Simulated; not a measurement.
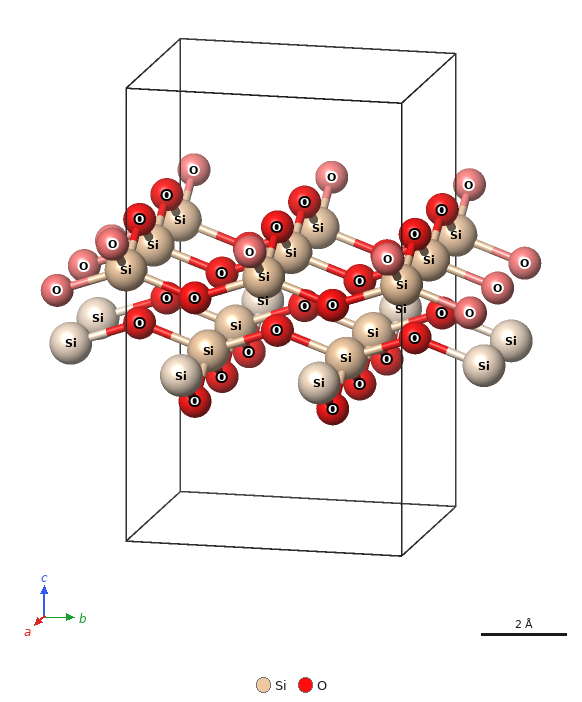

The structure as given in the input (ball-and-stick view of the 1 × 2 repeat of the cell, with the vacuum cut short, seen slightly off an axis; neighbours outside the cell are drawn fainter). Near neighbours in the crystal (not all of them lie inside the picture): Si has 4 O at 1.65 to 1.78 Å; O has 2 Si at 1.65 to 1.78 Å.

# Single-point calculation of SiO₂

The run: single-point calculation of SiO₂ (12 atoms in the cell). Method and program: DFT PBE+D3(BJ), scalar-relativistic, plane waves, PAW, no spin polarisation.

The structure was made by a generator, so it may or may not be a known phase.

**The input**
```yaml
crystal:
  lattice:
    - [5.4499000483, 0.0, 0.0]
    - [0.0, 3.3705773762, 0.0]
    - [0.0, 0.0, 38.16023776]
  atoms:
    - { symbol: Si, position: [0.25, 0.5, 0.2596888383] }
    - { symbol: Si, position: [0.75, 0.5, 0.2596888383] }
    - { symbol: Si, position: [0.0, 0.0, 0.3168274858] }
    - { symbol: Si, position: [0.5, 0.0, 0.3168274858] }
    - { symbol: O, position: [0.0, 0.5, 0.2352787461] }
    - { symbol: O, position: [0.5, 0.5, 0.2352787461] }
    - { symbol: O, position: [0.0, 0.5, 0.3014135858] }
    - { symbol: O, position: [0.5, 0.5, 0.3014135858] }
    - { symbol: O, position: [0.25, 0.0, 0.2751027383] }
    - { symbol: O, position: [0.75, 0.0, 0.2751027383] }
    - { symbol: O, position: [0.25, 0.0, 0.341237578] }
    - { symbol: O, position: [0.75, 0.0, 0.341237578] }
  periodic: [true, true, false]
basis:
  ecutwfc: 420
kpoints:
  mp_grid: { grid: [4, 4, 1] }
hamiltonian:
  xc: pbe
  dispersion: d3bj
scf:
  occupations: { method: gaussian, width: 0.1 }
  lower_state_search: "off"
output:
  forces: true
  stress: true
  eigenvalues: true
```

Run on 1 thread of Intel Xeon @ 2.90GHz (Ice Lake), 128 GiB of memory available, shared host.

Launch command:
```bash
dft run input.yaml --threads 1 --pin off --max-ram 2560MiB --backend cpu --events-out ev --progress --plain --runs-dir out
```

**What the program printed**
```
Engine: dft, x86_64-unknown-linux-gnu
Pseudopotentials: kind: paw
Pseudopotential: Si, paw, valence charge 4, recommended cutoff 420 eV (normal), Si.paw
Pseudopotential: O, paw, valence charge 6, recommended cutoff 420 eV (normal), O.paw
Functional definition: PBE
  parameter kappa = 0.804
  parameter beta = 0.06672455060314922
  exchange = pbe_x(kappa = kappa, mu = beta*pi^2/3)
  correlation = pbe_c(beta = beta)
Crystal: 12 atoms, lattice volume = 700.977 Å³
Basis set: ecut = 420 eV, 13751 PW (Γ), exchange–correlation on 80×48×512 points (8 copies of the dense FFT grid, shifted against one another)
Bands: 44, of which v1, the nominal top of the filled ones, is band 32 counted from 1 (31 counted from 0)
Symmetry: 16 space group operations
Space group: Pmmn (ITA 59), of the structure as read, at distance tolerance 8.9e-5 Å
k-points: 9 of 16
Non-local potential: Si, projectors of the file, l = 0: 2, l = 1: 2, l = 2: 2
Non-local potential: O, projectors of the file, l = 0: 2, l = 1: 2, l = 2: 1
PAW form: soft (Blöchl's): semilocal exchange-correlation on the pseudo side does not see the compensation charge
PAW one-centre angular grid: Si, 110 points (default); XC on 64 Gauss nodes
PAW one-centre angular grid: O, 110 points (default); XC on 64 Gauss nodes
Initial density: superposition of atomic densities (neutral atoms: chi_scale 0, normalization atom), corrected by the library's trained network
Initial wavefunctions: pseudopotential atomic-orbital guess
Functional: x = pbe(κ = 0.804, μ = 0.2195149727645171), c = pbe(β = 0.06672455060314922)
SCF iter   1: F=—  HF=-7093.738969 eV  |F-HF|=—  |Δ(HF+E_count)|=         —  Δρ=2.11e-3  dr2=4.77e-2  ethr=1.77e-3  ⟨swp⟩=15.8  Hψ=3402  notcnv=0
preconditioner: auto → Resta (q_TF=auto, 1.831 Å⁻¹)  ε∞=1.5  [insulator: Δε(μ)=5.795 eV  Ē_g=16.413 eV  σ=0.100 eV  W_gap=1.00  n_scr=56 (ndim 8)  ℏωp=11.2 eV  f_vac=0.820  D(μ)=0.00/eV (n_scr^D=0)  ε∞_Penn≈1.5  vacuum switching on, ρ_ref=2.0e-2 e/Å³]
SCF iter   2: F=—  HF=-7093.733729 eV  |F-HF|=—  |Δ(HF+E_count)|=   5.24e-3  Δρ=1.57e-3  dr2=1.25e-2  ethr=7.45e-5  ⟨swp⟩=3.4  Hψ=1083  notcnv=0  defer=49
SCF iter   3: F=—  HF=-7093.732250 eV  |F-HF|=—  |Δ(HF+E_count)|=   1.48e-3  Δρ=4.96e-4  dr2=1.21e-3  ethr=1.96e-5  ⟨swp⟩=3.0  Hψ=777  notcnv=0  defer=49
SCF iter   4: F=—  HF=-7093.733342 eV  |F-HF|=—  |Δ(HF+E_count)|=   1.09e-3  Δρ=1.28e-4  dr2=7.45e-5  ethr=1.89e-6  ⟨swp⟩=2.8  Hψ=734  notcnv=0  defer=49
SCF iter   5: F=—  HF=-7093.733071 eV  |F-HF|=—  |Δ(HF+E_count)|=   2.71e-4  Δρ=3.28e-5  dr2=3.92e-6  ethr=1.16e-7  ⟨swp⟩=3.4  Hψ=909  notcnv=0  defer=49
SCF iter   6: F=—  HF=-7093.733072 eV  |F-HF|=—  |Δ(HF+E_count)|=   9.19e-7  Δρ=8.71e-6  dr2=3.27e-7  ethr=6.13e-9  ⟨swp⟩=3.6  Hψ=907  notcnv=0  defer=50
SCF iter   7: F=-7093.733072 eV  HF=-7093.733072 eV  |F-HF|=9.29e-8  |Δ(HF+E_count)|=   2.86e-7  Δρ=1.58e-6  dr2=7.46e-9  ethr=1.56e-10  ⟨swp⟩=35.8  Hψ=3624  notcnv=0
SCF 1 converged in 7 iterations: F = -7093.733072 eV  dr2 = 7.46e-9
  greatest PAW one-centre occupation: 0.866 electrons in one spin orbital (limit 2), on the O atom at site 11 (counted from 0), in its partial waves of l = 0
```

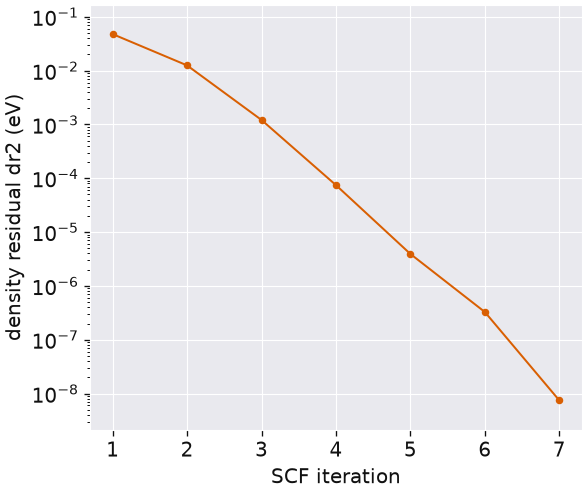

Convergence of the self-consistent field: density residual dr2 against the SCF iteration. The residual falls at every step.

```
SCF converged after 7 iterations
Free energy (F): -7093.733072 eV
Harris-Foulkes:  -7093.733072 eV  (|F-HF|=9.29e-8)
Internal energy: -7093.733072 eV  (E = F + TS)
E sigma→0 (E₀):  -7093.733072 eV
Fermi energy:    -6.098778 eV
--- Per-component energies (eV) ---
  E_band       = -1032.159718
  E_kinetic    = 1612.973003
  E_local      = -161551.241831  (includes V_loc(G=0)·N_el)
  E_nonlocal   = 474.176216
  E_hartree    = 79844.135853
  E_xc         = -820.691019
  E_vxc        = -954.259813  (∫ρ·V_xc dr)
  E_paw        = -3320.814084  (= ΣΔE_a)
  E_vpaw       = -302.101741  (= ΣTr[D̂ρ^β])
  E_aug_tail   = 0.020257  (compensation charges beyond the density's cutoff)
  E_ewald      = 76669.552955
  E_disp       = -1.844423  (pairwise vdW)
  E_smearing   = -0.000000  (= −TS)
  E_closure    = 0.000000  (closes the sum)
  Σ components = -7093.733072   (vs F -7093.733072, Δ=0.00e0)
--- Forces (eV/Å), atoms counted from 1 ---
  atom   1  Si     0.00000000    -0.00000000    -0.00371470
  atom   2  Si     0.00000000    -0.00000000    -0.00371470
  atom   3  Si     0.00000000     0.00000000     0.00371470
  atom   4  Si     0.00000000     0.00000000     0.00371470
  atom   5  O      0.00000000     0.00000000     0.00152818
  atom   6  O      0.00000000     0.00000000     0.00152818
  atom   7  O      0.00000000    -0.00000000    -0.00189665
  atom   8  O     -0.00000000    -0.00000000    -0.00189665
  atom   9  O      0.00000000     0.00000000     0.00189665
  atom  10  O     -0.00000000     0.00000000     0.00189665
  atom  11  O      0.00000000    -0.00000000    -0.00152818
  atom  12  O      0.00000000    -0.00000000    -0.00152818
  max |Σ_I F_I| component: 1.30e-18 eV/Å
--- 2D stress c σ (N/m, compression-positive) ---
       -0.013811       0.000000       0.000000
        0.000000       0.015751       0.000000
        0.000000       0.000000       0.000000
  P = ½ c Tr σ = 0.0010 N/m
--- Band table (eV; the first three rows and the last of 9) ---
  k-point 0: bands = ["-30.2029", "-27.6776", "-27.6776", "-27.5818", "-26.3814", "-26.1136", "-26.1136", "-25.7858", "-16.7655", "-16.1472", "-16.1472", "-14.7306", "-14.7306", "-14.7164", "-14.4171", "-14.4171", "-13.4589", "-13.2927", "-12.9351", "-12.0649", "-11.3658", "-11.3658", "-11.1654", "-11.0655", "-9.9483", "-9.9483", "-9.9435", "-9.8334", "-9.5912", "-9.5912", "-9.4896", "-9.0590", "-3.1385", "-2.9969", "-2.3623", "-2.3623", "-1.2114 (-1.2114°)", "-0.2633 (-0.2645°)", "-0.0469 (-0.0625°?)", "0.2639", "0.3544", "0.8979", "1.1221", "1.3859"]
  k-point 1: bands = ["-29.6865", "-27.4916", "-27.4916", "-27.3407", "-26.5983", "-26.4690", "-26.0580", "-26.0580", "-17.2251", "-17.2251", "-17.1821", "-15.5650", "-15.4648", "-15.4648", "-13.7001", "-13.0557", "-13.0557", "-12.5841", "-11.9889", "-11.7912", "-11.6460", "-11.6460", "-11.0442", "-10.9890", "-10.7816", "-10.0028", "-9.9909", "-9.9909", "-9.6245", "-9.5576", "-9.5576", "-9.1311", "-1.7115", "-1.6777", "-1.1600 (-1.1600°)", "-1.1600 (-1.1600°)", "-0.7046 (-0.7046°)", "0.2635 (0.2634°)", "0.6625 (0.6588°)", "0.8548 (0.8167°?)", "1.1207", "1.1207", "1.1304", "1.1901"]
  k-point 2: bands = ["-28.2923", "-28.2923", "-27.2884", "-27.2884", "-26.8203", "-26.8203", "-25.9996", "-25.9996", "-18.2859", "-18.2859", "-16.9138", "-16.9138", "-14.8254", "-14.8254", "-13.5108", "-13.5108", "-12.6899", "-12.6899", "-12.0028", "-12.0028", "-11.6719", "-11.6719", "-10.7603", "-10.7603", "-10.6760", "-10.6760", "-10.0448", "-10.0448", "-9.3780", "-9.3780", "-9.3698", "-9.3698", "-0.4283", "-0.4283", "0.1798", "0.1798", "0.8827", "0.8827", "0.9108", "0.9108", "2.0486", "2.0486", "3.0193", "3.0193"]
  k-point 8: bands = ["-27.8300", "-27.8300", "-27.8300", "-27.8300", "-26.4470", "-26.4470", "-26.4470", "-26.4470", "-17.2175", "-17.2175", "-17.2175", "-17.2175", "-14.0474", "-14.0474", "-14.0474", "-14.0474", "-13.2820", "-13.2820", "-13.2820", "-13.2820", "-10.7669", "-10.7669", "-10.7669", "-10.7669", "-10.6213", "-10.6213", "-10.6213", "-10.6213", "-9.3364", "-9.3364", "-9.3364", "-9.3364", "0.8142", "0.8142", "0.8142", "0.8142", "1.8128", "1.8128", "1.8128", "1.8128", "2.4151", "2.4151", "2.4151", "2.4151"]
  ° read free of the cell's end (the report's vacuum.weakly_bound_levels)
  °? not known for the slab's own: over its row's bound_up_to_ev there, or no deeper under its free states than its continued_xc_part_ev in size
```

**Key numbers**

- outcome: converged
- electrons treated: 64
- free energy: −7093.7331 eV
- Fermi energy: −6.099 eV
- gap on the k-point mesh: 5.92 eV
- largest force (length of the vector): 0.004 eV/Å
- wall time: 19 s
- peak memory: 0.82 GiB
